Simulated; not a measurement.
BiPbBrO2: geometry relaxation (part 1 of 2)

The run: geometry relaxation of BiPbBrO2 (I4mm, 5 atoms in the cell). Method and program: DFT PBEsol, scalar-relativistic, plane waves, PAW, no spin polarisation.

The structure derives from a Materials Project entry.

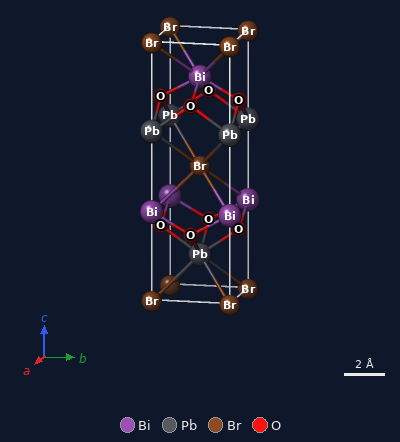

The structure as given in the input (ball-and-stick view of the cell 2 times as large as that of the calculation, set on its symmetry axes, seen slightly off an axis). An atom can appear more than once, as a periodic image.

Input file:
```yaml
crystal:
  lattice:
    - [-2.004951, 2.004951, 6.59658]
    - [2.004951, -2.004951, 6.59658]
    - [2.004951, 2.004951, -6.59658]
  atoms:
    - { symbol: Bi, position: [0.340433, 0.340433, 0.0] }
    - { symbol: Pb, position: [0.652174, 0.652174, 0.0] }
    - { symbol: Br, position: [0.99405, 0.99405, 0.0] }
    - { symbol: O, position: [0.756671, 0.256671, 0.5] }
    - { symbol: O, position: [0.256671, 0.756671, 0.5] }
basis:
  ecutwfc: 420
kpoints:
  mp_grid: { grid: [8, 8, 8] }
hamiltonian:
  xc: pbesol
scf:
  occupations: { method: gaussian, width: 0.1 }
output:
  forces: true
  stress: true
  eigenvalues: true
relax:
  adjacent_minimum: "off"
  f_tol: 0.05
  max_steps: 60
  cell: { stress_tol: 0.43, p_target: 43.0 }
```

Launch command:
```bash
dft run input.yaml --threads 4 --pin off --max-ram 10240MiB --backend cpu --events-out ev --progress --plain --runs-dir out
```

The program's output:
```
basis.fft_grid_basis auto: the FFT boxes are laid along the combinations [[1, 0, 1], [0, 1, 1], [0, 0, 1]] of the cell's own vectors, 4.010, 4.010 and 7.180 Å long. The dense box has 27×27×48 points. Along the cell's own vectors, as sized, it would have 48×48×48, 3.16 times as many. Of the 8 symmetry operations that the crystal satisfies within crystal.symmetry.tolerance (time reversal apart; of a slab, those that keep its plane) the dense box along the cell's own vectors carries 8, and the one as laid loses 6 of those. basis.fft_grid_basis: typed keeps the cell's own vectors: state it where this run's energies or levels are differenced outside the engine with another run's, or held beside a run that keeps those vectors.
Engine: dft, x86_64-unknown-linux-gnu
Pseudopotentials: kind: paw
Pseudopotential: Bi, paw, valence charge 15, recommended cutoff 420 eV (normal), Bi.paw
Pseudopotential: Pb, paw, valence charge 14, recommended cutoff 420 eV (normal), Pb.paw
Pseudopotential: Br, paw, valence charge 7, recommended cutoff 420 eV (normal), Br.paw
Pseudopotential: O, paw, valence charge 6, recommended cutoff 420 eV (normal), O.paw
Functional definition: PBEsol
  exchange = pbesol_x
  correlation = pbesol_c
Crystal: 5 atoms, lattice volume = 106.068 Å³
Basis set: ecut = 420 eV, 2059 PW (Γ), FFT grids on a1+a3, a2+a3, a3, exchange–correlation on 54×54×96 points (8 copies of the dense FFT grid, shifted against one another)
Bands: 29, of which v1, the nominal top of the filled ones, is band 24 counted from 1 (23 counted from 0)
Symmetry: 8 space group operations
Space group: I4mm (ITA 107), of the structure as read, at distance tolerance 4.7e-5 Å
k-points: 59 of 512 (time reversal used)
Non-local potential: Bi, projectors of the file, l = 0: 2, l = 1: 2, l = 2: 2, l = 3: 2
Non-local potential: Pb, projectors of the file, l = 0: 2, l = 1: 2, l = 2: 2, l = 3: 2
Non-local potential: Br, projectors of the file, l = 0: 2, l = 1: 2, l = 2: 2
Non-local potential: O, projectors of the file, l = 0: 2, l = 1: 2, l = 2: 1
PAW form: soft (Blöchl's): semilocal exchange-correlation on the pseudo side does not see the compensation charge
PAW frozen core: Bi, regenerated for the run's functional, and the local potential with it (the file was generated under x = pbe(κ = 0.804, μ = 0.2195149727645171), c = pbe(β = 0.06672455060314922))
PAW frozen core: Pb, regenerated for the run's functional, and the local potential with it (the file was generated under x = pbe(κ = 0.804, μ = 0.2195149727645171), c = pbe(β = 0.06672455060314922))
PAW frozen core: Br, regenerated for the run's functional, and the local potential with it (the file was generated under x = pbe(κ = 0.804, μ = 0.2195149727645171), c = pbe(β = 0.06672455060314922))
PAW frozen core: O, regenerated for the run's functional, and the local potential with it (the file was generated under x = pbe(κ = 0.804, μ = 0.2195149727645171), c = pbe(β = 0.06672455060314922))
PAW one-centre angular grid: Bi, 590 points (default); XC on 64 Gauss nodes
PAW one-centre angular grid: Pb, 590 points (default); XC on 64 Gauss nodes
PAW one-centre angular grid: Br, 110 points (default); XC on 64 Gauss nodes
PAW one-centre angular grid: O, 110 points (default); XC on 64 Gauss nodes
Initial density: superposition of atomic densities (neutral atoms: chi_scale 0, normalization atom), corrected by the library's trained network
Initial wavefunctions: pseudopotential atomic-orbital guess
Functional: x = pbesol(κ = 0.804, μ = 0.12345679012345678), c = pbesol(β = 0.046)
SCF iter   1: F=—  HF=-27856.075000 eV  |F-HF|=—  |Δ(HF+E_count)|=         —  Δρ=1.20e-2  dr2=1.48e-1  ethr=1.77e-3  ⟨swp⟩=6.9  Hψ=8239  notcnv=0
preconditioner: auto → Resta (q_TF=auto, 2.391 Å⁻¹)  ε∞=3.5  [insulator: Δε(μ)=1.614 eV  Ē_g=15.762 eV  σ=0.100 eV  W_gap=1.00  n_scr=24 (ndim 8)  ℏωp=25.0 eV  f_vac=0.005  D(μ)=0.00/eV (n_scr^D=0)  ε∞_Penn≈3.5]
SCF iter   2: F=—  HF=-27856.047232 eV  |F-HF|=—  |Δ(HF+E_count)|=   2.78e-2  Δρ=3.76e-3  dr2=1.80e-2  ethr=3.09e-4  ⟨swp⟩=2.1  Hψ=2651  notcnv=0  defer=56
SCF iter   3: F=—  HF=-27856.044016 eV  |F-HF|=—  |Δ(HF+E_count)|=   3.22e-3  Δρ=7.54e-4  dr2=4.75e-4  ethr=3.74e-5  ⟨swp⟩=2.0  Hψ=2217  notcnv=0  defer=56
SCF iter   4: F=—  HF=-27856.044019 eV  |F-HF|=—  |Δ(HF+E_count)|=   3.44e-6  Δρ=1.49e-4  dr2=1.72e-5  ethr=9.90e-7  ⟨swp⟩=2.5  Hψ=2399  notcnv=0  defer=56
SCF iter   5: F=—  HF=-27856.044008 eV  |F-HF|=—  |Δ(HF+E_count)|=   1.13e-5  Δρ=2.96e-5  dr2=1.17e-6  ethr=3.59e-8  ⟨swp⟩=2.4  Hψ=3098  notcnv=0  defer=56
SCF iter   6: F=—  HF=-27856.044009 eV  |F-HF|=—  |Δ(HF+E_count)|=   6.78e-7  Δρ=7.22e-6  dr2=1.01e-7  ethr=2.08e-10  ⟨swp⟩=11.2  Hψ=9406  notcnv=0
SCF iter   7: F=-27856.044009 eV  HF=-27856.044009 eV  |F-HF|=1.22e-9  |Δ(HF+E_count)|=   2.97e-8  Δρ=1.83e-6  dr2=4.31e-9  ethr=2.08e-10  ⟨swp⟩=5.0  Hψ=5861  notcnv=0
SCF 1 converged in 7 iterations: F = -27856.044009 eV  dr2 = 4.31e-9
  greatest PAW one-centre occupation: 0.991 electrons in one spin orbital (limit 2), on the Bi atom at site 0 (counted from 0), in its partial waves of l = 2
relax step   1: F+E_penalty+E_count = -27856.04400856 eV  Δ(F+E_penalty+E_count) = +0.000e0 eV  max|allowed force component| = 4.490e-1 eV/Å  Δτ_max = 0.0000 Å  P = -3.614 GPa  Ω = 106.068 Å³  (7 SCF iters, dr2 threshold 1.00e-7 eV, accepted)
Crystal: 5 atoms, lattice volume = 91.496 Å³
Basis set: ecut = 420 eV, 1817 PW (Γ), FFT grids on a1+a3, a2+a3, a3, exchange–correlation on 54×54×96 points (8 copies of the dense FFT grid, shifted against one another)
Initial density: handed on by an earlier stage of this run
Initial wavefunctions: those handed on with the density
iter 1 solved again at ethr=2.68e-4 eV; its pass at ethr=3.10e-3 eV (dr2=1.28e-1 eV) is discarded
SCF iter   1: F=—  HF=-27855.892957 eV  |F-HF|=—  |Δ(HF+E_count)|=         —  Δρ=1.10e-2  dr2=1.28e-1  ethr=2.68e-4  ⟨swp⟩=1.2  Hψ=10594  notcnv=0
preconditioner: auto → Resta (q_TF=auto, 2.450 Å⁻¹)  ε∞=3.6  [insulator: Δε(μ)=1.775 eV  Ē_g=16.586 eV  σ=0.100 eV  W_gap=1.00  n_scr=24 (ndim 8)  ℏωp=26.9 eV  f_vac=0.000  D(μ)=0.00/eV (n_scr^D=0)  ε∞_Penn≈3.6]
SCF iter   2: F=—  HF=-27855.858062 eV  |F-HF|=—  |Δ(HF+E_count)|=   3.49e-2  Δρ=4.47e-3  dr2=2.56e-2  ethr=2.66e-4  ⟨swp⟩=2.3  Hψ=2762  notcnv=0
SCF iter   3: F=—  HF=-27855.851517 eV  |F-HF|=—  |Δ(HF+E_count)|=   6.55e-3  Δρ=1.23e-3  dr2=1.63e-3  ethr=5.33e-5  ⟨swp⟩=2.7  Hψ=3181  notcnv=0
SCF iter   4: F=—  HF=-27855.851408 eV  |F-HF|=—  |Δ(HF+E_count)|=   1.09e-4  Δρ=2.21e-4  dr2=6.44e-5  ethr=3.40e-6  ⟨swp⟩=2.6  Hψ=2912  notcnv=0
SCF iter   5: F=—  HF=-27855.851409 eV  |F-HF|=—  |Δ(HF+E_count)|=   1.52e-6  Δρ=6.85e-5  dr2=4.59e-6  ethr=1.34e-7  ⟨swp⟩=2.1  Hψ=3077  notcnv=0
SCF iter   6: F=-27855.851412 eV  HF=-27855.851412 eV  |F-HF|=4.64e-8  |Δ(HF+E_count)|=   3.30e-6  Δρ=1.72e-5  dr2=2.66e-7  ethr=1.04e-9  ⟨swp⟩=9.0  Hψ=9388  notcnv=0
SCF 2 converged in 6 iterations: F = -27855.851412 eV  dr2 = 2.66e-7
  greatest PAW one-centre occupation: 0.992 electrons in one spin orbital (limit 2), on the Bi atom at site 0 (counted from 0), in its partial waves of l = 2
relax step   2: F+E_penalty+E_count = -27855.85141242 eV  Δ(F+E_penalty+E_count) = +1.926e-1 eV  max|allowed force component| = 1.543e0 eV/Å  Δτ_max = 0.0183 Å  P = +10.435 GPa  Ω = 91.496 Å³  energy of the carried Pulay correction = +2.564e-2 eV  (6 SCF iters, dr2 threshold 5.00e-7 eV, accepted)
Crystal: 5 atoms, lattice volume = 79.948 Å³
Basis set: ecut = 420 eV, 1559 PW (Γ), FFT grids on a1+a3, a2+a3, a3, exchange–correlation on 54×54×96 points (8 copies of the dense FFT grid, shifted against one another)
iter 1 solved again at ethr=2.78e-4 eV; its pass at ethr=3.10e-3 eV (dr2=1.34e-1 eV) is discarded
SCF iter   1: F=—  HF=-27854.949341 eV  |F-HF|=—  |Δ(HF+E_count)|=         —  Δρ=1.21e-2  dr2=1.36e-1  ethr=2.78e-4  ⟨swp⟩=1.2  Hψ=10896  notcnv=0
preconditioner: auto → Resta (q_TF=auto, 2.506 Å⁻¹)  ε∞=3.8  [insulator: Δε(μ)=1.715 eV  Ē_g=17.090 eV  σ=0.100 eV  W_gap=1.00  n_scr=24 (ndim 8)  ℏωp=28.8 eV  f_vac=0.000  D(μ)=0.00/eV (n_scr^D=0)  ε∞_Penn≈3.8]
SCF iter   2: F=—  HF=-27854.911592 eV  |F-HF|=—  |Δ(HF+E_count)|=   3.77e-2  Δρ=5.44e-3  dr2=2.73e-2  ethr=2.78e-4  ⟨swp⟩=2.2  Hψ=3313  notcnv=0
SCF iter   3: F=—  HF=-27854.903986 eV  |F-HF|=—  |Δ(HF+E_count)|=   7.61e-3  Δρ=1.54e-3  dr2=2.13e-3  ethr=5.68e-5  ⟨swp⟩=2.0  Hψ=3070  notcnv=0
SCF iter   4: F=—  HF=-27854.903595 eV  |F-HF|=—  |Δ(HF+E_count)|=   3.91e-4  Δρ=3.92e-4  dr2=1.67e-4  ethr=4.43e-6  ⟨swp⟩=2.3  Hψ=2523  notcnv=0
SCF iter   5: F=—  HF=-27854.903575 eV  |F-HF|=—  |Δ(HF+E_count)|=   1.94e-5  Δρ=8.32e-5  dr2=4.83e-6  ethr=3.47e-7  ⟨swp⟩=2.2  Hψ=2483  notcnv=0
SCF iter   6: F=-27854.903577 eV  HF=-27854.903577 eV  |F-HF|=2.03e-8  |Δ(HF+E_count)|=   1.91e-6  Δρ=1.79e-5  dr2=2.07e-7  ethr=1.04e-9  ⟨swp⟩=9.2  Hψ=10001  notcnv=0
SCF 3 converged in 6 iterations: F = -27854.903577 eV  dr2 = 2.07e-7
relax step   3: F+E_penalty+E_count = -27854.90357735 eV  Δ(F+E_penalty+E_count) = +9.478e-1 eV  max|allowed force component| = 1.459e0 eV/Å  Δτ_max = 0.1115 Å  P = +26.122 GPa  Ω = 79.948 Å³  energy of the carried Pulay correction = +4.882e-2 eV  (6 SCF iters, dr2 threshold 5.00e-7 eV, accepted)
Crystal: 5 atoms, lattice volume = 72.982 Å³
Basis set: ecut = 420 eV, 1415 PW (Γ), FFT grids on a1+a3, a2+a3, a3, exchange–correlation on 54×54×96 points (8 copies of the dense FFT grid, shifted against one another)
iter 1 solved again at ethr=1.63e-4 eV; its pass at ethr=3.10e-3 eV (dr2=7.81e-2 eV) is discarded
SCF iter   1: F=—  HF=-27853.769144 eV  |F-HF|=—  |Δ(HF+E_count)|=         —  Δρ=9.53e-3  dr2=7.92e-2  ethr=1.63e-4  ⟨swp⟩=2.0  Hψ=11501  notcnv=0
preconditioner: auto → Resta (q_TF=auto, 2.544 Å⁻¹)  ε∞=4.0  [insulator: Δε(μ)=1.667 eV  Ē_g=17.402 eV  σ=0.100 eV  W_gap=1.00  n_scr=24 (ndim 8)  ℏωp=30.1 eV  f_vac=0.000  D(μ)=0.00/eV (n_scr^D=0)  ε∞_Penn≈4.0]
SCF iter   2: F=—  HF=-27853.747757 eV  |F-HF|=—  |Δ(HF+E_count)|=   2.14e-2  Δρ=4.61e-3  dr2=1.69e-2  ethr=1.63e-4  ⟨swp⟩=2.5  Hψ=3230  notcnv=0
SCF iter   3: F=—  HF=-27853.743048 eV  |F-HF|=—  |Δ(HF+E_count)|=   4.71e-3  Δρ=1.83e-3  dr2=2.81e-3  ethr=3.53e-5  ⟨swp⟩=2.0  Hψ=3091  notcnv=0
SCF iter   4: F=—  HF=-27853.742484 eV  |F-HF|=—  |Δ(HF+E_count)|=   5.65e-4  Δρ=7.98e-4  dr2=3.89e-4  ethr=5.85e-6  ⟨swp⟩=2.0  Hψ=2318  notcnv=0
SCF iter   5: F=—  HF=-27853.742401 eV  |F-HF|=—  |Δ(HF+E_count)|=   8.29e-5  Δρ=1.38e-4  dr2=1.59e-5  ethr=8.11e-7  ⟨swp⟩=2.0  Hψ=2349  notcnv=0
SCF iter   6: F=—  HF=-27853.742400 eV  |F-HF|=—  |Δ(HF+E_count)|=   1.05e-6  Δρ=4.62e-5  dr2=1.13e-6  ethr=3.31e-8  ⟨swp⟩=3.0  Hψ=3471  notcnv=0
SCF iter   7: F=-27853.742399 eV  HF=-27853.742399 eV  |F-HF|=1.15e-8  |Δ(HF+E_count)|=   5.79e-8  Δρ=5.11e-6  dr2=2.13e-8  ethr=1.04e-9  ⟨swp⟩=8.7  Hψ=9020  notcnv=0
SCF 4 converged in 7 iterations: F = -27853.742399 eV  dr2 = 2.13e-8
relax step   4: F+E_penalty+E_count = -27853.74239945 eV  Δ(F+E_penalty+E_count) = +1.161e0 eV  max|allowed force component| = 2.662e-1 eV/Å  Δτ_max = 0.1013 Å  P = +40.353 GPa  Ω = 72.982 Å³  energy of the carried Pulay correction = +6.426e-2 eV  (7 SCF iters, dr2 threshold 5.00e-7 eV, accepted)
Crystal: 5 atoms, lattice volume = 70.960 Å³
Basis set: ecut = 420 eV, 1381 PW (Γ), FFT grids on a1+a3, a2+a3, a3, exchange–correlation on 54×54×96 points (8 copies of the dense FFT grid, shifted against one another)
iter 1 solved again at ethr=2.69e-5 eV; its pass at ethr=3.10e-3 eV (dr2=1.29e-2 eV) is discarded
SCF iter   1: F=—  HF=-27853.276758 eV  |F-HF|=—  |Δ(HF+E_count)|=         —  Δρ=5.07e-3  dr2=1.32e-2  ethr=2.69e-5  ⟨swp⟩=2.0  Hψ=12685  notcnv=0
preconditioner: auto → Resta (q_TF=auto, 2.556 Å⁻¹)  ε∞=4.0  [insulator: Δε(μ)=1.506 eV  Ē_g=17.531 eV  σ=0.100 eV  W_gap=1.00  n_scr=24 (ndim 8)  ℏωp=30.5 eV  f_vac=0.000  D(μ)=0.00/eV (n_scr^D=0)  ε∞_Penn≈4.0]
SCF iter   2: F=—  HF=-27853.274401 eV  |F-HF|=—  |Δ(HF+E_count)|=   2.36e-3  Δρ=2.81e-3  dr2=4.24e-3  ethr=2.69e-5  ⟨swp⟩=1.1  Hψ=1714  notcnv=0
SCF iter   3: F=—  HF=-27853.273815 eV  |F-HF|=—  |Δ(HF+E_count)|=   5.86e-4  Δρ=1.06e-3  dr2=7.79e-4  ethr=8.83e-6  ⟨swp⟩=2.0  Hψ=2619  notcnv=0
SCF iter   4: F=—  HF=-27853.273670 eV  |F-HF|=—  |Δ(HF+E_count)|=   1.45e-4  Δρ=3.01e-4  dr2=3.87e-5  ethr=1.62e-6  ⟨swp⟩=2.2  Hψ=2403  notcnv=0
SCF iter   5: F=—  HF=-27853.273668 eV  |F-HF|=—  |Δ(HF+E_count)|=   1.91e-6  Δρ=8.91e-5  dr2=4.70e-6  ethr=8.06e-8  ⟨swp⟩=2.8  Hψ=2961  notcnv=0
SCF iter   6: F=-27853.273667 eV  HF=-27853.273667 eV  |F-HF|=7.34e-9  |Δ(HF+E_count)|=   9.23e-7  Δρ=1.09e-5  dr2=1.01e-7  ethr=1.04e-9  ⟨swp⟩=6.2  Hψ=10561  notcnv=0
SCF 5 converged in 6 iterations: F = -27853.273667 eV  dr2 = 1.01e-7
relax step   5: F+E_penalty+E_count = -27853.27366685 eV  Δ(F+E_penalty+E_count) = +4.687e-1 eV  max|allowed force component| = 5.296e-1 eV/Å  Δτ_max = 0.0258 Å  P = +45.870 GPa  Ω = 70.960 Å³  energy of the carried Pulay correction = +6.897e-2 eV  (6 SCF iters, dr2 threshold 5.00e-7 eV, accepted)
Crystal: 5 atoms, lattice volume = 71.962 Å³
Basis set: ecut = 420 eV, 1383 PW (Γ), FFT grids on a1+a3, a2+a3, a3, exchange–correlation on 54×54×96 points (8 copies of the dense FFT grid, shifted against one another)
iter 1 solved again at ethr=5.78e-6 eV; its pass at ethr=3.10e-3 eV (dr2=2.78e-3 eV) is discarded
SCF iter   1: F=—  HF=-27853.561299 eV  |F-HF|=—  |Δ(HF+E_count)|=         —  Δρ=1.96e-3  dr2=2.90e-3  ethr=5.78e-6  ⟨swp⟩=2.6  Hψ=11835  notcnv=0
preconditioner: auto → Resta (q_TF=auto, 2.550 Å⁻¹)  ε∞=4.0  [insulator: Δε(μ)=1.550 eV  Ē_g=17.497 eV  σ=0.100 eV  W_gap=1.00  n_scr=24 (ndim 8)  ℏωp=30.3 eV  f_vac=0.000  D(μ)=0.00/eV (n_scr^D=0)  ε∞_Penn≈4.0]
SCF iter   2: F=—  HF=-27853.560614 eV  |F-HF|=—  |Δ(HF+E_count)|=   6.85e-4  Δρ=1.10e-3  dr2=7.76e-4  ethr=5.78e-6  ⟨swp⟩=2.4  Hψ=3049  notcnv=0
SCF iter   3: F=—  HF=-27853.560440 eV  |F-HF|=—  |Δ(HF+E_count)|=   1.74e-4  Δρ=5.27e-4  dr2=2.16e-4  ethr=1.62e-6  ⟨swp⟩=2.2  Hψ=2995  notcnv=0
SCF iter   4: F=—  HF=-27853.560390 eV  |F-HF|=—  |Δ(HF+E_count)|=   5.03e-5  Δρ=1.41e-4  dr2=1.15e-5  ethr=4.50e-7  ⟨swp⟩=2.1  Hψ=2312  notcnv=0
SCF iter   5: F=-27853.560388 eV  HF=-27853.560388 eV  |F-HF|=7.39e-8  |Δ(HF+E_count)|=   1.46e-6  Δρ=2.69e-5  dr2=4.47e-7  ethr=1.04e-9  ⟨swp⟩=7.3  Hψ=10759  notcnv=0
SCF 6 converged in 5 iterations: F = -27853.560388 eV  dr2 = 4.47e-7
relax step   6: F+E_penalty+E_count = -27853.56038817 eV  Δ(F+E_penalty+E_count) = -2.867e-1 eV  max|allowed force component| = 1.758e-1 eV/Å  Δτ_max = 0.0243 Å  P = +43.081 GPa  Ω = 71.962 Å³  energy of the carried Pulay correction = +6.662e-2 eV  (5 SCF iters, dr2 threshold 5.00e-7 eV, accepted)
Crystal: 5 atoms, lattice volume = 71.964 Å³
iter 1 solved again at ethr=3.38e-7 eV; its pass at ethr=3.10e-3 eV (dr2=1.62e-4 eV) is discarded
SCF iter   1: F=—  HF=-27853.562479 eV  |F-HF|=—  |Δ(HF+E_count)|=         —  Δρ=5.59e-4  dr2=1.65e-4  ethr=3.38e-7  ⟨swp⟩=3.1  Hψ=10634  notcnv=0
preconditioner: auto → Resta (q_TF=auto, 2.550 Å⁻¹)  ε∞=4.0  [insulator: Δε(μ)=1.529 eV  Ē_g=17.480 eV  σ=0.100 eV  W_gap=1.00  n_scr=24 (ndim 8)  ℏωp=30.3 eV  f_vac=0.000  D(μ)=0.00/eV (n_scr^D=0)  ε∞_Penn≈4.0]
SCF iter   2: F=—  HF=-27853.562439 eV  |F-HF|=—  |Δ(HF+E_count)|=   3.98e-5  Δρ=2.73e-4  dr2=5.39e-5  ethr=3.38e-7  ⟨swp⟩=2.0  Hψ=2859  notcnv=0
SCF iter   3: F=—  HF=-27853.562427 eV  |F-HF|=—  |Δ(HF+E_count)|=   1.16e-5  Δρ=1.69e-4  dr2=1.50e-5  ethr=1.12e-7  ⟨swp⟩=2.9  Hψ=3038  notcnv=0
SCF iter   4: F=-27853.562424 eV  HF=-27853.562424 eV  |F-HF|=6.51e-8  |Δ(HF+E_count)|=   3.30e-6  Δρ=2.85e-5  dr2=4.75e-7  ethr=1.04e-9  ⟨swp⟩=7.5  Hψ=10626  notcnv=0
SCF 7 converged in 4 iterations: F = -27853.562424 eV  dr2 = 4.75e-7
relax step   7: F+E_penalty+E_count = -27853.56242395 eV  Δ(F+E_penalty+E_count) = -2.036e-3 eV  max|allowed force component| = 2.570e-2 eV/Å  Δτ_max = 0.0086 Å  P = +42.806 GPa  Ω = 71.964 Å³  energy of the carried Pulay correction = +6.662e-2 eV  (4 SCF iters, dr2 threshold 5.00e-7 eV, accepted)
Basis set: ecut = 420 eV, 1381 PW (Γ), FFT grids on a1+a3, a2+a3, a3, exchange–correlation on 50×50×80 points (8 copies of the dense FFT grid, shifted against one another)
Initial wavefunctions: pseudopotential atomic-orbital guess (no wavefunctions were taken with the density)
iter 1 solved again at ethr=2.24e-7 eV; its pass at ethr=3.10e-3 eV (dr2=1.07e-4 eV) is discarded
SCF iter   1: F=—  HF=-27853.545548 eV  |F-HF|=—  |Δ(HF+E_count)|=         —  Δρ=7.23e-4  dr2=5.36e-5  ethr=2.24e-7  ⟨swp⟩=5.0  Hψ=14539  notcnv=0
preconditioner: auto → Resta (q_TF=auto, 2.550 Å⁻¹)  ε∞=4.0  [insulator: Δε(μ)=1.529 eV  Ē_g=17.481 eV  σ=0.100 eV  W_gap=1.00  n_scr=24 (ndim 8)  ℏωp=30.3 eV  f_vac=0.000  D(μ)=0.00/eV (n_scr^D=0)  ε∞_Penn≈4.0]
SCF iter   2: F=—  HF=-27853.545575 eV  |F-HF|=—  |Δ(HF+E_count)|=   2.75e-5  Δρ=3.55e-4  dr2=1.74e-5  ethr=1.12e-7  ⟨swp⟩=2.0  Hψ=2830  notcnv=0
SCF iter   3: F=—  HF=-27853.545591 eV  |F-HF|=—  |Δ(HF+E_count)|=   1.52e-5  Δρ=1.35e-4  dr2=2.39e-6  ethr=3.62e-8  ⟨swp⟩=2.0  Hψ=2236  notcnv=0
SCF iter   4: F=—  HF=-27853.545593 eV  |F-HF|=—  |Δ(HF+E_count)|=   2.49e-6  Δρ=9.57e-6  dr2=2.02e-8  ethr=4.99e-9  ⟨swp⟩=2.1  Hψ=2839  notcnv=0
SCF iter   5: F=-27853.545593 eV  HF=-27853.545593 eV  |F-HF|=1.42e-9  |Δ(HF+E_count)|=   5.05e-9  Δρ=2.28e-6  dr2=3.02e-9  ethr=7.70e-12  ⟨swp⟩=8.9  Hψ=9333  notcnv=0
SCF 8 converged in 5 iterations: F = -27853.545593 eV  dr2 = 3.02e-9
```

A run of the PBEsol cell relaxation behind this (5 atoms in its input) needed 90 s (wall time) on 4 threads of Arm Neoverse N1, with a peak memory of 0.52 GiB. The host was shared, and the program was a development build.
